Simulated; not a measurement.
# Ge₂NH (singlet): trial inputs and their diagnosis

2 inputs are run for Ge₂NH (singlet) as typed; the log has to tell whether the result can be used and what must change.

Computed with an electronic-structure code, Gaussian basis. Level: the settings change from run to run.

22 further runs of the same task are left out: 2 for a known fault of the program, 10 that didn't finish, 10 set aside as unsound or not needed. Runs told in other sessions of the task aren't counted.

**1. The geometry**

The geometry is a PBE0/def2-TZVP stationary point (not a proven minimum). No spin-orbit coupling is included. The filled d shell of Ge may be among the frozen orbitals whatever the setting's name suggests.

4 atoms, charge 0, spin multiplicity 1.

Atoms are counted from 1 here; the program's logs count them from 0.

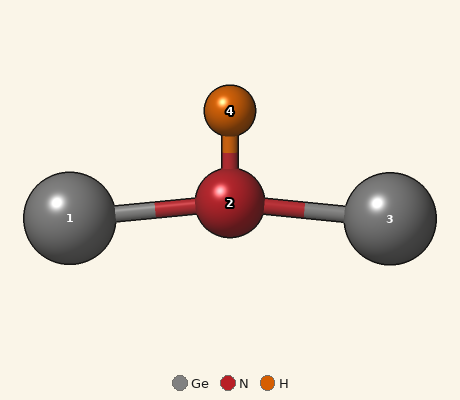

The structure; germanium grey, nitrogen red, hydrogen orange; atoms are numbered from 1 in the order of the file.

**2. Try 1**

The input, in.yaml:

```yaml
crystal:
  periodic: [false, false, false]
  atoms:
    - {symbol: Ge, position_ang: [-0.000028, -0.352334, 1.821429]}
    - {symbol: N, position_ang: [0.000727, -0.172227, 0.000023]}
    - {symbol: Ge, position_ang: [-0.000028, -0.352335, -1.821391]}
    - {symbol: H, position_ang: [-0.000672, 0.876896, -0.000060]}
basis:
  gaussian: {orbitals: STO-3G}
magnetization: {spin_polarized: false}
correlation: {method: ccsd_t, frozen_orbitals: {Ge: 20}}
accuracy: high
```

Run with:

```console
> dft run in.yaml --threads 1 --pin off --events-out ev --progress --plain --max-ram 2393MiB
```

Log:

```text
Functional definition: HF
  name "HF"
  cite "Fock, Z. Phys. 61, 126 (1930) doi:10.1007/BF01340294"
  parent pbe
  exchange = exact_x
  correlation = 0
Error: "frozen_orbitals" has no count for N
```

Wall time 0.03 s (1 thread of Arm Neoverse V1, shared host).

Diagnosis: The run was refused. The frozen-orbital counts are incomplete or too large. To mend it, leave frozen_orbitals out, or give each element a count that its core has.

**3. Try 2**

The input, in.yaml:

```yaml
crystal:
  periodic: [false, false, false]
  atoms:
    - {symbol: Ge, position_ang: [-0.000028, -0.352334, 1.821429]}
    - {symbol: N, position_ang: [0.000727, -0.172227, 0.000023]}
    - {symbol: Ge, position_ang: [-0.000028, -0.352335, -1.821391]}
    - {symbol: H, position_ang: [-0.000672, 0.876896, -0.000060]}
basis:
  gaussian: {orbitals: cc-pVDZ}
correlation: {active_space: {window: {electrons: 2, orbitals: 2}, states: [{multiplicity: 1, irrep: E1u, weights: [1]}]}}
accuracy: high
```

Launched as before.

Log:

```text
Functional definition: HF
  name "HF"
  cite "Fock, Z. Phys. 61, 126 (1930) doi:10.1007/BF01340294"
  parent pbe
  exchange = exact_x
  correlation = 0
1527 factors; integrals over basis functions are off by at most 4.6e-9 eV
mean field evaluation 1: about -114437.8266 eV, gradient 2.9e1 eV
mean field evaluation 2: about -114437.8385 eV, gradient 2.9e1 eV
mean field evaluation 4: about -114439.6978 eV, gradient 2.4e0 eV
mean field evaluation 8: about -114439.7222 eV, gradient 3.0e-2 eV
mean field evaluation 16: about -114439.7222 eV, gradient 6.4e-4 eV
mean field evaluation 32: about -114439.7419 eV, gradient 1.5e-1 eV
mean field evaluation 64: about -114438.9678 eV, gradient 3.3e0 eV
mean field evaluation 96: about -114439.0288 eV, gradient 1.9e0 eV
mean field -114439.74795182 eV, -4205.5831671823 hartree, gradient 1.7e-8 eV, S^2 0.000000; 8 other end points of the search recorded, 0 dependent functions left out
reference -114439.74795182 eV, -4205.5831671823 hartree; 36, 36 occupied and 37, 37 virtual orbitals, 1527 factors
Error: the irrep E1u is not accepted for these orbitals, which take A, or 1 to 1
```

Run time: 13 s. Hardware: 1 thread of Arm Neoverse V1, shared host.

Diagnosis: The run stopped with an error. The symmetry label isn't among those of the (sub)group in which the program labels its orbitals. Fix: name an irrep that the log lists.

**4. How the runs ended**

```csv
try,level,ended,cause,time
1,CCSD(T) on RHF/STO-3G,refused,the frozen-orbital counts are incomplete or too large,0.03 s
2,"CASSCF(2,2)/cc-pVDZ",stopped by an error,the symmetry label isn't among those of the (sub)group in which the program labels its orbitals,13 s
```

1 refused, 1 stopped by an error.
